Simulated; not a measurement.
**Run report: C₂H₄AlN, geometry relaxation**

The run: geometry relaxation of C₂H₄AlN. Method and program: RKS PBE0-D4/def2-TZVP.

Figures and captions count atoms from 1; the log counts them from 0 in places.

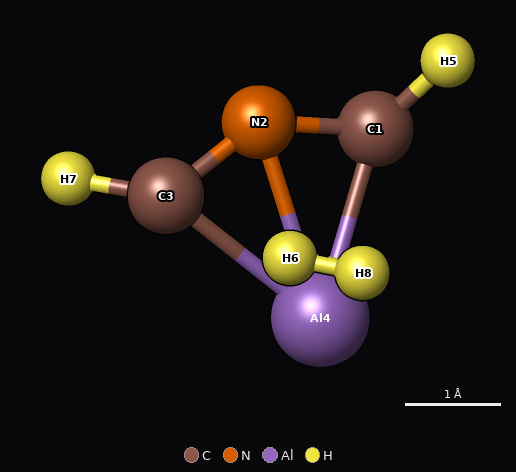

**Figure 1.** The structure as given in the input (ball-and-stick view, seen at a tilt; atoms are numbered from 1 in the order of the input). Sticks mark near contacts.

**Summary**

```csv
quantity,value
outcome,converged
total energy,−10216.1800 eV
mean-field energy,−10216.0503 eV
dispersion energy,−0.1297 eV
SCF solution under orbital rotations,stable
largest force (length of the vector) at the end,0.002 eV/Å
dipole moment,0.11 D
hardware,"2 threads of Arm Neoverse V2, 23 GiB of memory available, shared host"
wall time,24 s (CPU time 45 s)
peak memory,0.29 GiB
```

**Input**
```yaml
crystal:
  periodic: [false, false, false]
  atoms:
    - {symbol: C, position_ang: [-1.209506, 0.590292, -0.348944]}
    - {symbol: N, position_ang: [0.079012, 0.527177, -0.445002]}
    - {symbol: C, position_ang: [1.092190, -0.024789, 0.140456]}
    - {symbol: Al, position_ang: [-0.629026, -0.645199, 1.226756]}
    - {symbol: H, position_ang: [-1.856051, 0.584932, -1.243616]}
    - {symbol: H, position_ang: [0.231864, -2.117608, -0.532872]}
    - {symbol: H, position_ang: [2.016486, 0.544871, 0.338419]}
    - {symbol: H, position_ang: [-0.495563, -2.410283, -0.563548]}
basis:
  gaussian: {orbitals: def2-TZVP}
hamiltonian: {xc: pbe0, dispersion: d4}
relax: {f_tol: 0.005, max_steps: 200}
```

Launch command:
```bash
dft run in.yaml --threads 2 --pin off --events-out ev --progress --plain --max-ram 4352MiB
```

**The program's output**
```
Functional definition: PBE0
  name "PBE0"
  cite "Adamo & Barone, J. Chem. Phys. 110, 6158 (1999) doi:10.1063/1.478522"
  cite "Perdew, Burke & Ernzerhof, Phys. Rev. Lett. 77, 3865 (1996) doi:10.1103/PhysRevLett.77.3865"
  parent pbe
  parameter a = 0.25
  parameter kappa = 0.804
  parameter beta = 0.06672455060314922
  exchange = (1 - a)*pbe_x(kappa = kappa, mu = beta*pi^2/3) + a*exact_x
  correlation = pbe_c(beta = beta)
970 factors; their error is unknown
mean field evaluation 1: about -10203.4740 eV, gradient 6.5e1 eV
mean field evaluation 2: about -10117.4866 eV, gradient 1.6e2 eV
mean field evaluation 4: about -10215.4723 eV, gradient 1.4e1 eV
mean field evaluation 8: about -10215.9699 eV, gradient 5.2e-1 eV
mean field evaluation 16: about -10215.9883 eV, gradient 1.2e-4 eV
mean field -10215.98833370 eV, -375.4306466178 hartree, gradient 3.2e-5 eV, S^2 0.000000; 0 other end points of the search recorded, 0 dependent functions left out
the calculation of the forces begins
reference -10215.98836203 eV, -375.4306476588 hartree; 18, 18 occupied and 136, 136 virtual orbitals, 970 factors
relax step   1: F+E_penalty+E_count = -10216.12097210 eV  Δ(F+E_penalty+E_count) = +0.000e0 eV  max|allowed force component| = 7.167e-1 eV/Å  Δτ_max = 0.0000 Å  (29 SCF iters, accepted)
these checks for a lower state are left out or cut short: starts, cluster_reference, orbital_swaps, neighbouring_geometries, increment
970 factors; their error is unknown
mean field -10216.03729784 eV, -375.4324460169 hartree, gradient 1.5e-5 eV, S^2 0.000000; 0 other end points of the search recorded, 0 dependent functions left out
the calculation of the forces begins
reference -10216.03732609 eV, -375.4324470552 hartree; 18, 18 occupied and 136, 136 virtual orbitals, 970 factors
relax step   2: F+E_penalty+E_count = -10216.16884415 eV  Δ(F+E_penalty+E_count) = -4.787e-2 eV  max|allowed force component| = 2.985e-1 eV/Å  Δτ_max = 0.0832 Å  (35 SCF iters, accepted)
these checks for a lower state are left out or cut short: starts, cluster_reference, orbital_swaps, neighbouring_geometries, increment
970 factors; their error is unknown
mean field evaluation 32: about -10216.0459 eV, gradient 1.3e-5 eV
mean field -10216.04594270 eV, -375.4327637095 hartree, gradient 1.3e-5 eV, S^2 0.000000; 0 other end points of the search recorded, 0 dependent functions left out
the calculation of the forces begins
reference -10216.04597090 eV, -375.4327647458 hartree; 18, 18 occupied and 136, 136 virtual orbitals, 970 factors
relax step   3: F+E_penalty+E_count = -10216.17617419 eV  Δ(F+E_penalty+E_count) = -7.330e-3 eV  max|allowed force component| = 1.379e-1 eV/Å  Δτ_max = 0.0864 Å  (35 SCF iters, accepted)
these checks for a lower state are left out or cut short: starts, cluster_reference, orbital_swaps, neighbouring_geometries, increment
970 factors; their error is unknown
mean field -10216.04883323 eV, -375.4328699346 hartree, gradient 1.2e-5 eV, S^2 0.000000; 0 other end points of the search recorded, 0 dependent functions left out
the calculation of the forces begins
reference -10216.04886146 eV, -375.4328709719 hartree; 18, 18 occupied and 136, 136 virtual orbitals, 970 factors
relax step   4: F+E_penalty+E_count = -10216.17869982 eV  Δ(F+E_penalty+E_count) = -2.526e-3 eV  max|allowed force component| = 1.026e-1 eV/Å  Δτ_max = 0.0330 Å  (35 SCF iters, accepted)
these checks for a lower state are left out or cut short: starts, cluster_reference, orbital_swaps, neighbouring_geometries, increment
970 factors; their error is unknown
mean field -10216.04968385 eV, -375.4329011943 hartree, gradient 1.2e-5 eV, S^2 0.000000; 0 other end points of the search recorded, 0 dependent functions left out
the calculation of the forces begins
reference -10216.04971206 eV, -375.4329022310 hartree; 18, 18 occupied and 136, 136 virtual orbitals, 970 factors
relax step   5: F+E_penalty+E_count = -10216.17953828 eV  Δ(F+E_penalty+E_count) = -8.385e-4 eV  max|allowed force component| = 5.415e-2 eV/Å  Δτ_max = 0.0224 Å  (35 SCF iters, accepted)
these checks for a lower state are left out or cut short: starts, cluster_reference, orbital_swaps, neighbouring_geometries, increment
970 factors; their error is unknown
mean field -10216.04809439 eV, -375.4328427826 hartree, gradient 1.2e-5 eV, S^2 0.000000; 0 other end points of the search recorded, 0 dependent functions left out
the calculation of the forces begins
reference -10216.04812257 eV, -375.4328438182 hartree; 18, 18 occupied and 136, 136 virtual orbitals, 970 factors
relax step   6: F+E_penalty+E_count = -10216.17812785 eV  Δ(F+E_penalty+E_count) = +1.410e-3 eV  max|allowed force component| = 1.379e-1 eV/Å  Δτ_max = 0.0218 Å  (35 SCF iters, rejected (line search))
these checks for a lower state are left out or cut short: starts, cluster_reference, orbital_swaps, neighbouring_geometries, increment
970 factors; their error is unknown
mean field -10216.05009800 eV, -375.4329164140 hartree, gradient 2.7e-5 eV, S^2 0.000000; 0 other end points of the search recorded, 0 dependent functions left out
the calculation of the forces begins
reference -10216.05012621 eV, -375.4329174507 hartree; 18, 18 occupied and 136, 136 virtual orbitals, 970 factors
relax step   7: F+E_penalty+E_count = -10216.17991596 eV  Δ(F+E_penalty+E_count) = -3.777e-4 eV  max|allowed force component| = 6.817e-3 eV/Å  Δτ_max = 0.0105 Å  (35 SCF iters, accepted)
these checks for a lower state are left out or cut short: starts, cluster_reference, orbital_swaps, neighbouring_geometries, increment
970 factors; their error is unknown
mean field evaluation 64: about -10216.0502 eV, gradient 1.1e-4 eV
mean field -10216.05024401 eV, -375.4329217798 hartree, gradient 2.5e-5 eV, S^2 0.000000; 0 other end points of the search recorded, 0 dependent functions left out
the calculation of the forces begins
reference -10216.05027222 eV, -375.4329228167 hartree; 18, 18 occupied and 136, 136 virtual orbitals, 970 factors
relax step   8: F+E_penalty+E_count = -10216.17996009 eV  Δ(F+E_penalty+E_count) = -4.412e-5 eV  max|allowed force component| = 4.605e-3 eV/Å  Δτ_max = 0.0096 Å  (35 SCF iters, accepted)
these checks for a lower state are left out or cut short: starts, cluster_reference, orbital_swaps, neighbouring_geometries, increment
970 factors; their error is unknown
mean field -10216.05028367 eV, -375.4329232372 hartree, gradient 2.5e-5 eV, S^2 0.000000; 0 other end points of the search recorded, 0 dependent functions left out
the calculation of the forces begins
reference -10216.05031188 eV, -375.4329242740 hartree; 18, 18 occupied and 136, 136 virtual orbitals, 970 factors
relax step   9: F+E_penalty+E_count = -10216.17997762 eV  Δ(F+E_penalty+E_count) = -1.754e-5 eV  max|allowed force component| = 1.826e-3 eV/Å  Δτ_max = 0.0060 Å  (36 SCF iters, accepted)
970 factors; their error is unknown
mean field evaluation 96: about -10216.0503 eV, gradient 6.5e-4 eV
```

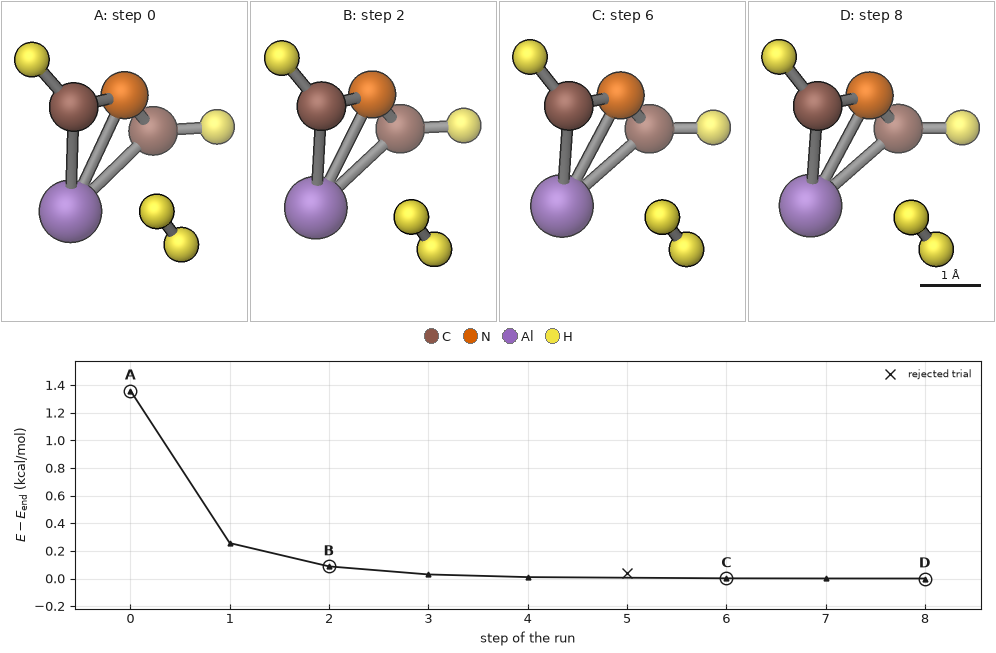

**Figure 2.** Frames of the relaxation (ball-and-stick view, seen at a tilt) above the curves, on which the letters mark them (the first geometry is step 0 here and step 1 in the log).

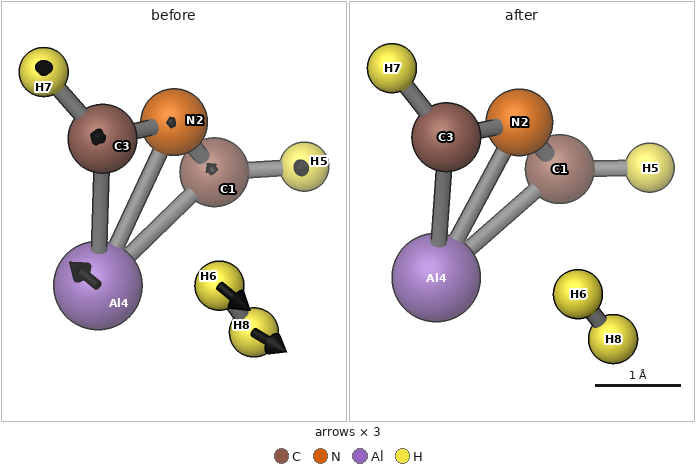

**Figure 3.** Before (left) and after (right) the relaxation, at one scale (ball-and-stick view, seen at a tilt). The black arrows give the displacements, magnified 3 times. Over 8 geometry steps the energy falls by 1.36 kcal/mol. Largest force component: 0.72 eV/Å at the start, 0.0018 eV/Å at the end. The line search rejected the trial step at point 5 (counted from 0) and went back. The atom that moves furthest after the best rigid fit is H8 (0.19 Å). By element the largest moves are H 0.19 Å, Al 0.18 Å, C 0.07 Å, N 0.04 Å. Distances before and after: N2–Al4 2.161 → 2.122 Å, C3–Al4 2.128 → 2.096 Å, H6–H8 0.785 → 0.753 Å, C1–N2 1.294 → 1.275 Å. (Atoms are counted from 1 in the order of the input.)

```
mean field -10216.05028367 eV, -375.4329232372 hartree, gradient 2.5e-5 eV, S^2 0.000000; 1 other end points of the search recorded, 0 dependent functions left out
the calculation of the forces begins
reference -10216.05031188 eV, -375.4329242740 hartree; 18, 18 occupied and 136, 136 virtual orbitals, 970 factors
Total energy: -10216.18000584 eV, -375.4376904390 hartree
Atom 0 at    -1.186412     0.631717    -0.335830 Å, force     0.000992    -0.001246     0.001826 eV/Å
Atom 1 at     0.082394     0.538295    -0.411763 Å, force    -0.000912     0.001733    -0.000676 eV/Å
Atom 2 at     1.087074     0.027825     0.188386 Å, force     0.000590     0.000188     0.000104 eV/Å
Atom 3 at    -0.605230    -0.491071     1.311602 Å, force    -0.000706     0.000798    -0.001497 eV/Å
Atom 4 at    -1.800369     0.544071    -1.227471 Å, force     0.000272    -0.000415     0.000089 eV/Å
Atom 5 at     0.175945    -2.258671    -0.614154 Å, force    -0.000792    -0.000419     0.000530 eV/Å
Atom 6 at     1.987930     0.617913     0.332441 Å, force    -0.000222    -0.000815    -0.000056 eV/Å
Atom 7 at    -0.511925    -2.560685    -0.671561 Å, force     0.000779     0.000177    -0.000320 eV/Å
Dipole moment:    -0.017905    -0.013637    -0.005602 e Å
```

**Trajectory as extended XYZ (Å, eV, eV/Å), 9 frames, from step=1 to step=9**
```
8
Properties=species:S:1:pos:R:3:forces:R:3 step=1 energy=-10216.12097
C    -1.2095    0.5903   -0.3489    0.7167  -0.1229  -0.2405
N     0.0790    0.5272   -0.4450   -0.2338  -0.3443   0.4653
C     1.0922   -0.0248    0.1405   -0.5065   0.4812  -0.2240
Al   -0.6290   -0.6452    1.2268    0.1361   0.2221  -0.2263
H    -1.8561    0.5849   -1.2436    0.4590  -0.0289   0.4096
H     0.2319   -2.1176   -0.5329   -0.6556  -0.2629  -0.0517
H     2.0165    0.5449    0.3384   -0.5624  -0.1814  -0.1374
H    -0.4956   -2.4103   -0.5635    0.6465   0.2370   0.0049
8
Properties=species:S:1:pos:R:3:forces:R:3 step=2 energy=-10216.16884
C    -1.1875    0.6013   -0.3392    0.0882  -0.0162  -0.1706
N     0.0881    0.5400   -0.4361   -0.1222  -0.1866   0.2985
C     1.0931    0.0076    0.1543   -0.0758   0.1124  -0.0520
Al   -0.6098   -0.6074    1.2449    0.1032   0.1500  -0.1129
H    -1.8137    0.5610   -1.2323    0.1300   0.0190   0.1240
H     0.1840   -2.1763   -0.5672   -0.1190  -0.0685  -0.0301
H     1.9916    0.5974    0.3429   -0.1433  -0.0662  -0.0496
H    -0.5164   -2.4743   -0.5957    0.1389   0.0561  -0.0073
8
Properties=species:S:1:pos:R:3:forces:R:3 step=3 energy=-10216.17617
C    -1.1917    0.6359   -0.3309   -0.0569   0.0672  -0.0637
N     0.0783    0.5546   -0.4238   -0.0579  -0.1319   0.1379
C     1.0755    0.0155    0.1638    0.0810  -0.0039   0.0032
Al   -0.6206   -0.5486    1.2691    0.0578   0.0576  -0.0686
H    -1.8062    0.5939   -1.2248   -0.0368  -0.0083  -0.0095
H     0.2058   -2.2550   -0.5953    0.0311   0.0341   0.0012
H     1.9794    0.5941    0.3284    0.0265   0.0162   0.0172
H    -0.4911   -2.5410   -0.6149   -0.0449  -0.0310  -0.0177
8
Properties=species:S:1:pos:R:3:forces:R:3 step=4 energy=-10216.17870
C    -1.1871    0.6315   -0.3319   -0.0128   0.0350  -0.0605
N     0.0833    0.5476   -0.4191   -0.0384  -0.0413   0.1026
C     1.0845    0.0277    0.1798    0.0284  -0.0180  -0.0349
Al   -0.6087   -0.5245    1.2836    0.0248   0.0204  -0.0016
H    -1.7993    0.5675   -1.2258   -0.0375  -0.0080  -0.0165
H     0.1829   -2.2603   -0.6121    0.0116   0.0106   0.0022
H     1.9830    0.6171    0.3341    0.0339   0.0077   0.0179
H    -0.5092   -2.5574   -0.6370   -0.0100  -0.0064  -0.0094
8
Properties=species:S:1:pos:R:3:forces:R:3 step=5 energy=-10216.17954
C    -1.1873    0.6274   -0.3339    0.0448   0.0096  -0.0541
N     0.0836    0.5396   -0.4160   -0.0391  -0.0113   0.0487
C     1.0865    0.0250    0.1857   -0.0004   0.0191  -0.0313
Al   -0.6044   -0.5064    1.2962   -0.0042  -0.0120   0.0295
H    -1.7995    0.5485   -1.2277   -0.0124   0.0008   0.0067
H     0.1771   -2.2486   -0.6183   -0.0020  -0.0028   0.0045
H     1.9858    0.6159    0.3355    0.0102  -0.0041   0.0026
H    -0.5124   -2.5520   -0.6498    0.0031   0.0007  -0.0066
8
Properties=species:S:1:pos:R:3:forces:R:3 step=6 energy=-10216.17813 accepted=F
C    -1.1847    0.6343   -0.3405   -0.1379  -0.0519   0.1041
N     0.0795    0.5304   -0.4126    0.1149   0.0619  -0.0853
C     1.0867    0.0196    0.1773    0.0011  -0.0656   0.1003
Al   -0.6103   -0.4978    1.3104    0.0088   0.0088  -0.0152
H    -1.8056    0.5432   -1.2248   -0.0077   0.0228  -0.0659
H     0.1890   -2.2570   -0.6152    0.0456   0.0298   0.0102
H     1.9842    0.6088    0.3359    0.0344   0.0304  -0.0362
H    -0.5093   -2.5323   -0.6589   -0.0593  -0.0362  -0.0120
8
Properties=species:S:1:pos:R:3:forces:R:3 step=7 energy=-10216.17992
C    -1.1866    0.6280   -0.3364    0.0068   0.0038   0.0019
N     0.0826    0.5384   -0.4125   -0.0050   0.0027  -0.0057
C     1.0879    0.0269    0.1858   -0.0024  -0.0054   0.0030
Al   -0.6045   -0.5006    1.3049   -0.0003  -0.0018   0.0046
H    -1.8003    0.5459   -1.2286   -0.0003  -0.0019  -0.0011
H     0.1770   -2.2543   -0.6172   -0.0023  -0.0003   0.0034
H     1.9874    0.6176    0.3347    0.0013   0.0036  -0.0015
H    -0.5139   -2.5526   -0.6590    0.0022  -0.0007  -0.0046
8
Properties=species:S:1:pos:R:3:forces:R:3 step=8 energy=-10216.17996
C    -1.1862    0.6304   -0.3361   -0.0026  -0.0003   0.0021
N     0.0827    0.5387   -0.4117    0.0037   0.0044  -0.0046
C     1.0880    0.0286    0.1878   -0.0020  -0.0037   0.0017
Al   -0.6044   -0.4945    1.3091   -0.0004  -0.0006   0.0025
H    -1.8000    0.5443   -1.2280    0.0013  -0.0005  -0.0001
H     0.1755   -2.2589   -0.6172   -0.0041  -0.0012   0.0021
H     1.9879    0.6196    0.3341   -0.0005   0.0006  -0.0016
H    -0.5141   -2.5588   -0.6663    0.0046   0.0014  -0.0022
8
Properties=species:S:1:pos:R:3:forces:R:3 step=9 energy=-10216.17998
C    -1.1864    0.6317   -0.3358    0.0010  -0.0012   0.0018
N     0.0824    0.5383   -0.4118   -0.0009   0.0017  -0.0007
C     1.0871    0.0278    0.1884    0.0006   0.0002   0.0001
Al   -0.6052   -0.4911    1.3116   -0.0007   0.0008  -0.0015
H    -1.8004    0.5441   -1.2275    0.0003  -0.0004   0.0001
H     0.1759   -2.2587   -0.6142   -0.0008  -0.0004   0.0005
H     1.9879    0.6179    0.3324   -0.0002  -0.0008  -0.0001
H    -0.5119   -2.5607   -0.6716    0.0008   0.0002  -0.0003
```

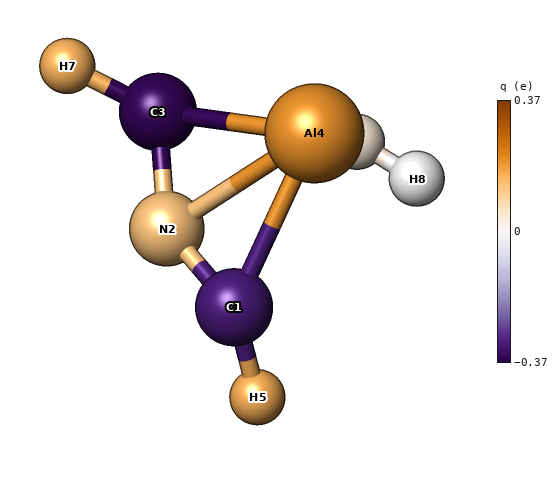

**Figure 4.** Mulliken charges, as the colour of each atom (ball-and-stick view, seen at a tilt; atoms are numbered from 1 in the order of the input). By element: C −0.35 to −0.31, N +0.12, Al +0.20 and H 0.00 to +0.15 e.
